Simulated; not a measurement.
# Magnetic order in a calculation of EuNi₂Si₂

EuNi₂Si₂, tetragonal, space group I4/mmm (No. 139). Collinear spins, LDA+U. Red arrows stand for moments up, blue ones for moments down; the arrows' direction in space is only a way to draw them. Other atoms are drawn small. Thin lines mark a cell that repeats in the calculation.

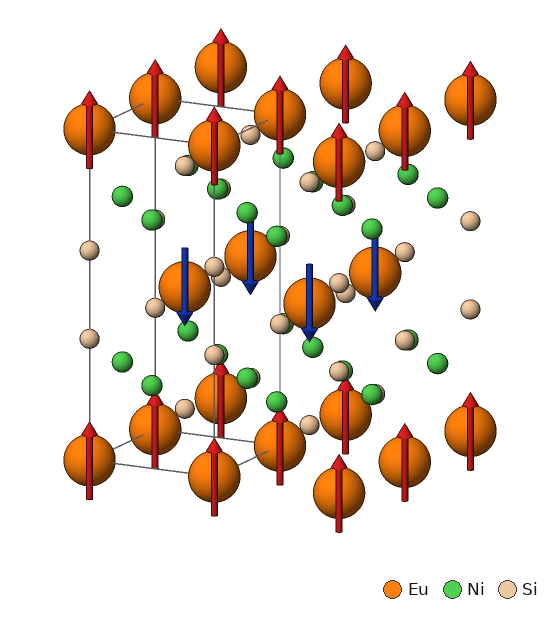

The Eu atoms carry 6.83 μB each, as the program attributes them to the atoms. Counted once each, as many moments point up as down, so the order is antiferromagnetic; the picture shows some atoms more than once. Seen from any one Eu atom, all four Eu at 4.01 Å are parallel; all eight Eu at 5.63 Å are antiparallel; all four Eu at 5.67 Å are parallel. One run doesn't tell whether another order has a lower energy.

Cost of the run (SCF, LDA+U, spin-polarised, EuSi2Ni2, 10 atoms, k-mesh 7×14×14, cutoff 420 eV): 2.2 min of wall time on 4 threads of Arm Neoverse V1, shared host.
